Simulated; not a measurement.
# V_H (site 2) (−1) in a 72-atom cell of BeH2 (Ibam)

How does the lattice of BeH2 (Ibam) respond to V_H (site 2) at charge −1, and which states lie at the filling edge? The model is a cell of 72 host atoms with 1 H taken out.

Program: an electronic-structure code. Level of theory: plane-wave PAW DFT, PBEsol; relaxation and single points of a defect supercell at fixed charge in a uniform background. Results are calculated unless marked as measured.

## 1. The starting structure

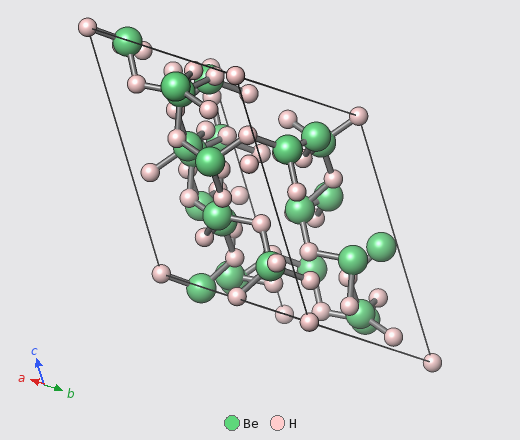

The starting structure, seen slightly off an axis (beryllium green, hydrogen pink). Bonds to atoms that aren't drawn are left out. Some periodic images of atoms are drawn too.

The cell holds 71 atoms: 24 Be and 47 H. Its edges and angles: a = 11.555 Å, b = 8.530 Å, c = 9.625 Å, α = 78.8°, β = 46.4°, γ = 54.8°. It derives from BeH2 (space group Ibam). Nearest the centre at fractional (0.539, 0.461, 0.280): Be23 at 1.44 Å, Be14 at 1.44 Å, H69 at 2.33 Å, H65 at 2.33 Å, H41 at 2.34 Å, H43 at 2.34 Å, H35 at 2.38 Å, H59 at 2.38 Å. The cell carries charge −1.

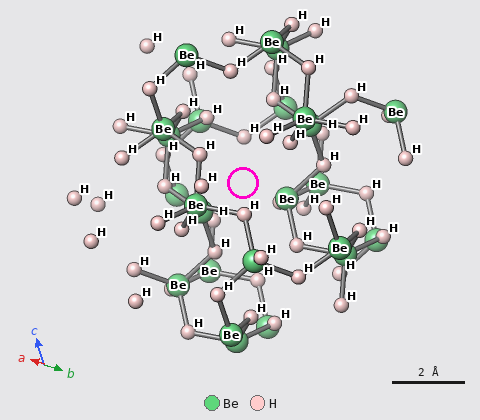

The atoms within 5 Å of the centre. A ring marks the centre wherever it is empty. Bonds to atoms that aren't drawn are left out.

Screening for the image-charge correction: ε∞ = (3.63, 3.74, 3.59), ε0 = (4.37, 5.16, 5.26), from a response run on this crystal (DFPT, PBEsol) at that run's own cell.

The cell's shortest repeat is 8.0 Å.

## 2. Relaxing the atoms, PBEsol

Each atom starts 0.05 Å or so off its site in a random direction: a symmetric start keeps its symmetry, and would miss off-centre moves and Jahn–Teller distortions. Forces are taken at one point at (¼, ¼, ¼). The cell holds 1 electron more than the neutral one, with a uniform background that keeps it neutral on the whole.

qm1.relax/input.yaml

```yaml
crystal:
  lattice:
    - [0.0, 8.75735955, 7.53777216]
    - [3.99332615, 0.0, 7.53777216]
    - [3.99332615, 8.75735955, 0.0]
  atoms:
    - { symbol: Be, position: [0.125, 0.625, 0.375] }
    - { symbol: Be, position: [0.375, 0.875, 0.625] }
    - { symbol: Be, position: [0.625, 0.125, 0.875] }
    - { symbol: Be, position: [0.875, 0.375, 0.125] }
    - { symbol: Be, position: [0.125, 0.625, 0.875] }
    - { symbol: Be, position: [0.375, 0.875, 0.125] }
    - { symbol: Be, position: [0.625, 0.125, 0.375] }
    - { symbol: Be, position: [0.875, 0.375, 0.625] }
    - { symbol: Be, position: [0.02468412, 0.47531588, 0.64340939] }
    - { symbol: Be, position: [0.27468412, 0.72531588, 0.89340939] }
    - { symbol: Be, position: [0.52468412, 0.97531588, 0.14340939] }
    - { symbol: Be, position: [0.77468412, 0.22531588, 0.39340939] }
    - { symbol: Be, position: [0.14340939, 0.35659061, 0.02468412] }
    - { symbol: Be, position: [0.39340939, 0.60659061, 0.27468412] }
    - { symbol: Be, position: [0.64340939, 0.85659061, 0.52468412] }
    - { symbol: Be, position: [0.89340939, 0.10659061, 0.77468412] }
    - { symbol: Be, position: [0.10659061, 0.89340939, 0.22531588] }
    - { symbol: Be, position: [0.35659061, 0.14340939, 0.47531588] }
    - { symbol: Be, position: [0.60659061, 0.39340939, 0.72531588] }
    - { symbol: Be, position: [0.85659061, 0.64340939, 0.97531588] }
    - { symbol: Be, position: [0.22531588, 0.77468412, 0.60659061] }
    - { symbol: Be, position: [0.47531588, 0.02468412, 0.85659061] }
    - { symbol: Be, position: [0.72531588, 0.27468412, 0.10659061] }
    - { symbol: Be, position: [0.97531588, 0.52468412, 0.35659061] }
    - { symbol: H, position: [0.16190418, 0.99209117, 0.24854513] }
    - { symbol: H, position: [0.41190418, 0.24209117, 0.49854513] }
    - { symbol: H, position: [0.66190418, 0.49209117, 0.74854513] }
    - { symbol: H, position: [0.91190418, 0.74209117, 0.99854513] }
    - { symbol: H, position: [0.00790883, 0.83809582, 0.40254049] }
    - { symbol: H, position: [0.25790883, 0.08809582, 0.65254049] }
    - { symbol: H, position: [0.50790883, 0.33809582, 0.90254049] }
    - { symbol: H, position: [0.75790883, 0.58809582, 0.15254049] }
    - { symbol: H, position: [0.24854513, 0.59745951, 0.66190418] }
    - { symbol: H, position: [0.49854513, 0.84745951, 0.91190418] }
    - { symbol: H, position: [0.74854513, 0.09745951, 0.16190418] }
    - { symbol: H, position: [0.99854513, 0.34745951, 0.41190418] }
    - { symbol: H, position: [0.09745951, 0.74854513, 0.99209117] }
    - { symbol: H, position: [0.34745951, 0.99854513, 0.24209117] }
    - { symbol: H, position: [0.59745951, 0.24854513, 0.49209117] }
    - { symbol: H, position: [0.84745951, 0.49854513, 0.74209117] }
    - { symbol: H, position: [0.21958051, 0.78041949, 0.46069034] }
    - { symbol: H, position: [0.46958051, 0.03041949, 0.71069034] }
    - { symbol: H, position: [0.71958051, 0.28041949, 0.96069034] }
    - { symbol: H, position: [0.96958051, 0.53041949, 0.21069034] }
    - { symbol: H, position: [0.21069034, 0.28930966, 0.46958051] }
    - { symbol: H, position: [0.46069034, 0.53930966, 0.71958051] }
    - { symbol: H, position: [0.71069034, 0.78930966, 0.96958051] }
    - { symbol: H, position: [0.96069034, 0.03930966, 0.21958051] }
    - { symbol: H, position: [0.03041949, 0.46958051, 0.78930966] }
    - { symbol: H, position: [0.28041949, 0.71958051, 0.03930966] }
    - { symbol: H, position: [0.53041949, 0.96958051, 0.28930966] }
    - { symbol: H, position: [0.78041949, 0.21958051, 0.53930966] }
    - { symbol: H, position: [0.03930966, 0.96069034, 0.78041949] }
    - { symbol: H, position: [0.28930966, 0.21069034, 0.03041949] }
    - { symbol: H, position: [0.78930966, 0.71069034, 0.53041949] }
    - { symbol: H, position: [0.15254049, 0.50145487, 0.25790883] }
    - { symbol: H, position: [0.40254049, 0.75145487, 0.50790883] }
    - { symbol: H, position: [0.65254049, 0.00145487, 0.75790883] }
    - { symbol: H, position: [0.90254049, 0.25145487, 0.00790883] }
    - { symbol: H, position: [0.00145487, 0.65254049, 0.58809582] }
    - { symbol: H, position: [0.25145487, 0.90254049, 0.83809582] }
    - { symbol: H, position: [0.50145487, 0.15254049, 0.08809582] }
    - { symbol: H, position: [0.75145487, 0.40254049, 0.33809582] }
    - { symbol: H, position: [0.24209117, 0.41190418, 0.84745951] }
    - { symbol: H, position: [0.49209117, 0.66190418, 0.09745951] }
    - { symbol: H, position: [0.74209117, 0.91190418, 0.34745951] }
    - { symbol: H, position: [0.99209117, 0.16190418, 0.59745951] }
    - { symbol: H, position: [0.08809582, 0.25790883, 0.00145487] }
    - { symbol: H, position: [0.33809582, 0.50790883, 0.25145487] }
    - { symbol: H, position: [0.58809582, 0.75790883, 0.50145487] }
    - { symbol: H, position: [0.83809582, 0.00790883, 0.75145487] }
  host:
    repeats: [1, 1, 1]
    atoms:
      - { symbol: Be, position: [0.125, 0.625, 0.375] }
      - { symbol: Be, position: [0.375, 0.875, 0.625] }
      # ... 70 more atoms of the perfect host
total_charge: -1
basis:
  ecutwfc: 420
  xc_grid: 2
hamiltonian:
  xc: pbesol
kpoints:
  mp_grid: { grid: [1, 1, 1], shift: [0.25, 0.25, 0.25] }
scf:
  occupations: { method: fixed }
  max_iter: 100
output:
  forces: true
  charged_corrections:
    epsilon: [3.63, 3.74, 3.59]
    static_epsilon: [4.37, 5.16, 5.26]
    defect_position: [0.53931, 0.46069, 0.280419]
relax:
  f_tol: 0.02
  max_steps: 80
  random_displacement: { amplitude: 0.05, seed: 4774 }
checkpoint:
  write: "../qm1.relax.run"
  compress: false
  write_wavefunctions: true
  write_every: 100000
```

The run is started by

```sh
> dft run input.yaml --threads 4 --pin off --max-ram 7536MiB --backend cpu --events-out ev --progress --plain --runs-dir out
```

Numbers of over 12 decimals in the logs are rounded to 6 here.

Output:

```text
[... repeated set-up lines and file paths are left out, and long positions are rounded to six places ...]
Engine: dft, aarch64-unknown-linux-gnu
Pseudopotentials: kind: paw
Pseudopotential: Be, paw, valence charge 2, recommended cutoff 420 eV (normal), Be.paw
Pseudopotential: H, paw, valence charge 1, recommended cutoff 420 eV (normal), H.paw
Functional definition: PBEsol
  exchange = pbesol_x
  correlation = pbesol_c
Crystal: 71 atoms, lattice volume = 527.207 Å³
Basis set: ecut = 420 eV, 10305 PW (Γ), exchange–correlation on 160×120×144 points (8 copies of the dense FFT grid, shifted against one another)
Bands: 119, of which v1, the nominal top of the filled ones, is band 48 counted from 1 (47 counted from 0)
Symmetry: 1 space group operations
k-points: 1
Non-local potential: Be, projectors of the file, l = 0: 2, l = 1: 2, l = 2: 1
Non-local potential: H, projectors of the file, l = 0: 2, l = 1: 1
PAW form: soft (Blöchl's): semilocal exchange-correlation on the pseudo side does not see the compensation charge
PAW frozen core: Be, regenerated for the run's functional, and the local potential with it (the file was generated under x = pbe(κ = 0.804, μ = 0.219515), c = pbe(β = 0.066725))
PAW one-centre angular grid: Be, 110 points (default); XC on 64 Gauss nodes
PAW one-centre angular grid: H, 110 points (default); XC on 64 Gauss nodes
Initial density: superposition of atomic densities (neutral atoms scaled as one to the charged cell's electrons: chi_scale 0, normalization atom), corrected by the library's trained network
Initial wavefunctions: pseudopotential atomic-orbital guess
Functional: x = pbesol(κ = 0.804, μ = 0.123457), c = pbesol(β = 0.046)
SCF iter   1: F=—  HF=-2902.937159 eV  |F-HF|=—  |Δ(HF+E_count)|=         —  Δρ=1.69e-2  dr2=3.93e0  ethr=1.77e-3  ⟨swp⟩=6.0  Hψ=500  notcnv=0  defer=66
preconditioner: auto → Resta (q_TF=auto, 2.054 Å⁻¹)  ε∞=2.7  [insulator: Δε(μ)=3.552 eV  Ē_g=12.041 eV  n_scr=78 (ndim 8)  ℏωp=15.8 eV  f_vac=0.000  ε∞_Penn≈2.7]
SCF iter   2: F=—  HF=-2901.857706 eV  |F-HF|=—  |Δ(HF+E_count)|=    1.08e0  Δρ=7.77e-3  dr2=6.08e-1  ethr=1.77e-3  ⟨swp⟩=2.0  Hψ=133  notcnv=0  defer=66
SCF iter   3: F=—  HF=-2901.668400 eV  |F-HF|=—  |Δ(HF+E_count)|=   1.89e-1  Δρ=1.75e-3  dr2=2.02e-2  ethr=6.34e-4  ⟨swp⟩=2.0  Hψ=130  notcnv=0  defer=69
SCF iter   4: F=—  HF=-2901.668335 eV  |F-HF|=—  |Δ(HF+E_count)|=   6.53e-5  Δρ=2.85e-4  dr2=6.29e-4  ethr=2.10e-5  ⟨swp⟩=3.0  Hψ=177  notcnv=0  defer=69
SCF iter   5: F=—  HF=-2901.668641 eV  |F-HF|=—  |Δ(HF+E_count)|=   3.07e-4  Δρ=6.13e-5  dr2=3.72e-5  ethr=6.55e-7  ⟨swp⟩=2.0  Hψ=86  notcnv=0  defer=69
SCF iter   6: F=-2901.668648 eV  HF=-2901.668648 eV  |F-HF|=4.34e-7  |Δ(HF+E_count)|=   6.59e-6  Δρ=1.12e-5  dr2=9.90e-7  ethr=1.04e-8  ⟨swp⟩=4.0  Hψ=224  notcnv=0
SCF 1 converged in 6 iterations: F = -2901.668648 eV  dr2 = 9.90e-7
  greatest PAW one-centre occupation: 0.390 electrons in one spin orbital (limit 2), on the Be atom at site 19 (counted from 0), in its partial waves of l = 0
relax step   1: F+E_penalty+E_count = -2901.66864840 eV  Δ(F+E_penalty+E_count) = +0.000e0 eV  max|allowed force component| = 1.097e0 eV/Å  Δτ_max = 0.0000 Å  (6 SCF iters, dr2 threshold 1.00e-5 eV, accepted)
[... the SCF cycles and remarks between the steps are left out from here to the last step ...]
relax step   2: F+E_penalty+E_count = -2902.51125447 eV  Δ(F+E_penalty+E_count) = -8.426e-1 eV  max|allowed force component| = 4.561e-1 eV/Å  Δτ_max = 0.1974 Å  (5 SCF iters, dr2 threshold 7.51e-5 eV, accepted)
relax step   3: F+E_penalty+E_count = -2902.69203088 eV  Δ(F+E_penalty+E_count) = -1.808e-1 eV  max|allowed force component| = 1.580e-1 eV/Å  Δτ_max = 0.0751 Å  (5 SCF iters, dr2 threshold 1.30e-5 eV, accepted)
relax step   4: F+E_penalty+E_count = -2902.67165342 eV  Δ(F+E_penalty+E_count) = +2.038e-2 eV  max|allowed force component| = 2.410e-1 eV/Å  Δτ_max = 0.0957 Å  (5 SCF iters, dr2 threshold 2.99e-6 eV, rejected (line search))
relax step   5: F+E_penalty+E_count = -2902.70480824 eV  Δ(F+E_penalty+E_count) = -1.278e-2 eV  max|allowed force component| = 2.948e-2 eV/Å  Δτ_max = 0.0478 Å  (6 SCF iters, accepted)
relax step   6: F+E_penalty+E_count = -2902.70487532 eV  Δ(F+E_penalty+E_count) = -6.708e-5 eV  max|allowed force component| = 2.103e-2 eV/Å  Δτ_max = 0.0328 Å  (5 SCF iters, accepted)
SCF iter   1: F=—  HF=-2902.708186 eV  |F-HF|=—  |Δ(HF+E_count)|=         —  Δρ=1.45e-3  dr2=6.70e-3  ethr=7.17e-5  ⟨swp⟩=5.0  Hψ=218  notcnv=0  defer=69
SCF iter   2: F=—  HF=-2902.706935 eV  |F-HF|=—  |Δ(HF+E_count)|=   1.25e-3  Δρ=7.56e-4  dr2=1.83e-3  ethr=6.98e-6  ⟨swp⟩=1.0  Hψ=127  notcnv=0  defer=66
SCF iter   3: F=—  HF=-2902.706467 eV  |F-HF|=—  |Δ(HF+E_count)|=   4.67e-4  Δρ=2.12e-5  dr2=1.89e-6  ethr=1.91e-6  ⟨swp⟩=2.0  Hψ=101  notcnv=0  defer=66
SCF iter   4: F=—  HF=-2902.706524 eV  |F-HF|=—  |Δ(HF+E_count)|=   5.70e-5  Δρ=7.09e-6  dr2=1.88e-7  ethr=1.04e-10  ⟨swp⟩=4.0  Hψ=264  notcnv=0
SCF iter   5: F=-2902.706525 eV  HF=-2902.706525 eV  |F-HF|=2.26e-10  |Δ(HF+E_count)|=   1.44e-7  Δρ=9.71e-7  dr2=7.52e-9  ethr=1.04e-10  ⟨swp⟩=4.0  Hψ=220  notcnv=0
SCF 7 converged in 5 iterations: F = -2902.706525 eV  dr2 = 7.52e-9
relax step   7: F+E_penalty+E_count = -2902.70652459 eV  Δ(F+E_penalty+E_count) = -1.649e-3 eV  max|allowed force component| = 6.335e-3 eV/Å  Δτ_max = 0.0194 Å  (5 SCF iters, accepted)
NSCF: frozen V_eff on 1 k-points
the band table was solved once a step of the walk had ended and its energy, with any forces and stress, was formed, with the checks that follow a solve (795 applications of the Hamiltonian). They found nothing against the state; [...]
SCF converged after 5 iterations
Free energy (F): -2902.706525 eV
Harris-Foulkes:  -2902.706525 eV  (|F-HF|=2.26e-10)
Internal energy: -2902.706525 eV  (E = F + TS)
E sigma→0 (E₀):  -2902.706525 eV
Fermi energy:    1.866157 eV
--- Per-component energies (eV) ---
  E_band       = -329.850300
  E_kinetic    = 1129.251252
  E_local      = -1003.893069  (includes V_loc(G=0)·N_el)
  E_nonlocal   = 184.349837
  E_hartree    = 228.675644
  E_xc         = -880.663244
  E_vxc        = -1032.951106  (∫ρ·V_xc dr)
  E_paw        = -1398.092543  (= ΣΔE_a)
  E_vpaw       = -63.897797  (= ΣTr[D̂ρ^β])
  E_aug_tail   = -0.060710  (compensation charges beyond the density's cutoff)
  E_ewald      = -1162.502444
  E_core_change = 0.228752  (= ΣΔE_core)
  E_smearing   = -0.000000  (= −TS)
  E_closure    = 0.000000  (closes the sum)
  E_deformation_potential = -9.030537  (in the stress; not in F)
  Σ components = -2902.706525   (vs F -2902.706525, Δ=0.00e0)
--- Forces (eV/Å), atoms counted from 1 ---
  atom   1  Be    -0.00029710     0.00163788     0.00048630
  atom   2  Be     0.00041398    -0.00390323     0.00113871
  [... 11 atoms left out ...]
  atom  14  Be    -0.00184317    -0.00338850    -0.00300767
  [... 8 atoms left out ...]
  atom  23  Be    -0.00027864    -0.00558600    -0.00013326
  [... 9 atoms left out ...]
  atom  33  H     -0.00310806     0.00282328    -0.00122244
  [... 1 atom left out ...]
  atom  35  H     -0.00224429     0.00099764     0.00033080
  [... 5 atoms left out ...]
  atom  41  H     -0.00289637     0.00003875    -0.00049873
  [... 1 atom left out ...]
  atom  43  H     -0.00012180    -0.00195670     0.00087376
  [... 13 atoms left out ...]
  atom  57  H      0.00028730     0.00238040     0.00184239
  [... 1 atom left out ...]
  atom  59  H     -0.00130247     0.00050579    -0.00111599
  [... 5 atoms left out ...]
  atom  65  H     -0.00173247    -0.00209912    -0.00117160
  [... 3 atoms left out ...]
  atom  69  H      0.00191217     0.00089682     0.00307048
  [... 2 atoms left out ...]
  max |Σ_I F_I| component: 8.21e-6 eV/Å
--- Charged-cell corrections in eV (Makov–Payne, q = -1.000 e, ε = [4.370, 5.160, 5.260]) ---
  F (periodic)     = -2902.706525  (uncorrected; the corrections below are reported, never added to it)
  E_corr1          = +0.519439  (monopole, q²α_M/2ε̄L, of the cell on which ε is isotropic)
  F Makov-Payne    = -2902.187085  (F + E_corr1; no measured alignment; for a localised charge, not one spread in a band: unchecked)
  no potential alignment in this run, which stands beside a crystal: run the host's input off dft write-host-input, and read the two finished runs by dft place-levels (neither reads a slab, a wire or a sheet, whose cell leaves a vacuum)
--- Band table (eV) ---
  k-point 0: bands = ["-8.0127", "-6.9400", "-6.7838", "-6.6082", [... 111 left out ...] "12.2054", "12.3446", "12.3803", "12.5032"]
--- Relaxed structure (7 steps of the walk, 6 accepted, 0 SCFs on fresh bases) ---
  F+E_penalty+E_count = -2902.70652459 eV   max|allowed force component| = 6.335e-3 eV/Å
  atoms:
    - { symbol: Be, position: [0.129063, 0.629111, 0.371438] }
    - { symbol: Be, position: [0.375433, 0.872090, 0.621871] }
    [... 11 atoms left out ...]
    - { symbol: Be, position: [0.413604, 0.584167, 0.269420] }
    [... 8 atoms left out ...]
    - { symbol: Be, position: [0.707174, 0.291070, 0.120176] }
    [... 9 atoms left out ...]
    - { symbol: H, position: [0.262470, 0.581648, 0.658508] }
    [... 1 atom left out ...]
    - { symbol: H, position: [0.753723, 0.099453, 0.158548] }
    [... 5 atoms left out ...]
    - { symbol: H, position: [0.229573, 0.765882, 0.450645] }
    [... 1 atom left out ...]
    - { symbol: H, position: [0.723405, 0.272157, 0.959512] }
    [... 13 atoms left out ...]
    - { symbol: H, position: [0.416375, 0.738010, 0.499885] }
    [... 1 atom left out ...]
    - { symbol: H, position: [0.898398, 0.247538, 0.010004] }
    [... 5 atoms left out ...]
    - { symbol: H, position: [0.495610, 0.656627, 0.098891] }
    [... 3 atoms left out ...]
    - { symbol: H, position: [0.342305, 0.504510, 0.247721] }
    [... 2 atoms left out ...]
```

It took 18 s on 4 threads of Arm Neoverse V1, shared host; peak memory 0.74 GiB.

Relaxation path:

```csv
step,energy less that of the first step (eV),largest force component (eV/Å)
1,0.0000,1.0965
2,-0.8426,0.4561
3,-1.0234,0.1580
4,-1.0030,0.2410
5,-1.0362,0.0295
6,-1.0362,0.0210
7,-1.0379,0.0063
```

Relaxation step 4 was tried and not accepted.

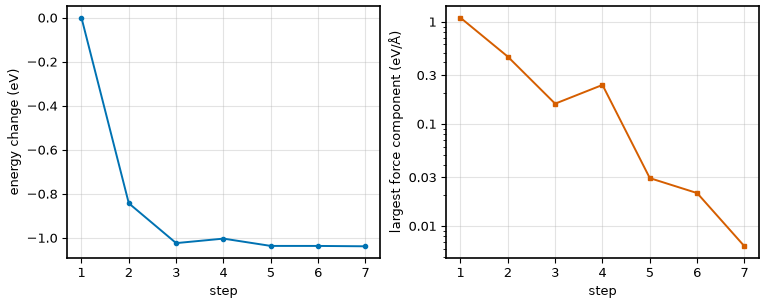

Energy and largest force along the relaxation.

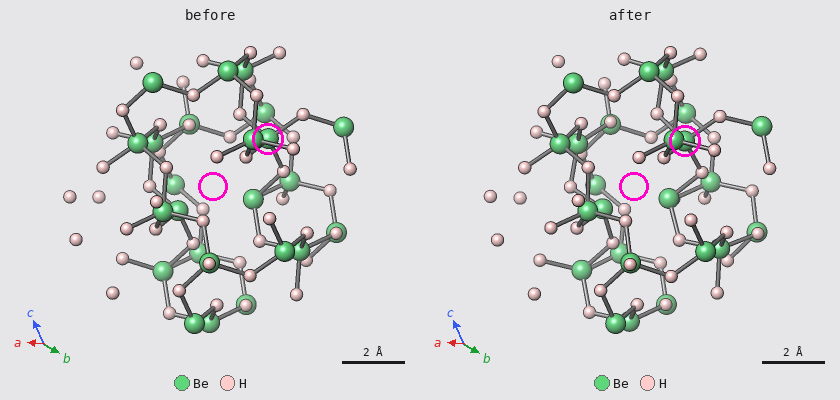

Before and after: the atoms that start within 5 Å of the centre. Be21, which moves most, is ringed if it is among them. A ring with no atom in it marks the empty centre. Bonds to atoms that aren't drawn are left out.

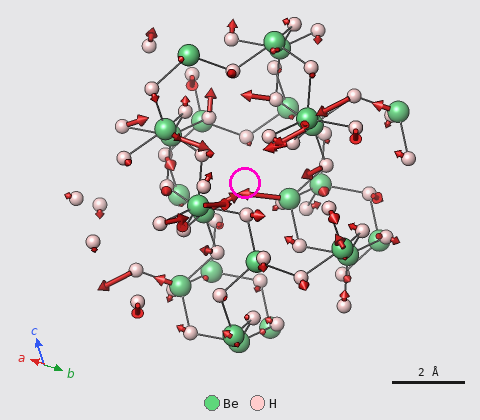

Displacements in the relaxation from the typed sites near the centre, exaggerated; the longest in the cell stands for 0.18 Å. A ring marks the centre wherever it is empty. Bonds to atoms that aren't drawn are left out.

The atoms that moved most (Å, from the sites as typed, ahead of the random displacement):

```csv
atom,dx,dy,dz,length
Be21,-0.178,0.026,-0.017,0.181
Be14,-0.110,0.130,-0.018,0.171
H53,-0.153,0.013,-0.034,0.157
Be4,0.064,-0.119,-0.070,0.152
Be7,0.072,-0.086,0.069,0.132
Be23,0.120,-0.041,-0.015,0.128
H33,-0.076,0.091,-0.016,0.120
H30,-0.051,-0.081,-0.052,0.109
```

The largest force component ends at 0.0063 eV/Å, within the tolerance of 0.02 eV/Å. The energy fell by 1.04 eV, counted from the randomly displaced start.

The atoms nearest to the centre after the run:

```csv
atom,distance (Å)
Be14,1.279
Be23,1.319
H41,2.258
H65,2.283
H69,2.320
H59,2.354
H43,2.361
H35,2.367
Be21,2.381
```

[end of part 1 of 2]

[Logs are printed without paths, hosts, clocks, repeated set-up lines and the standing remarks that a program may print on its own settings, such as how far it seeks lower states.]

[Hosts, paths, dates, database ids (printed as entryN), source tags and the programs' standing remarks are cut or masked in the printed files.]

[A defect's name tells the site on which it was built; relaxed atoms can leave that site.]

[For some hosts the program warned that the k-mesh of the response run may be too coarse for force constants and the static dielectric constant; such warnings are not shown here.]
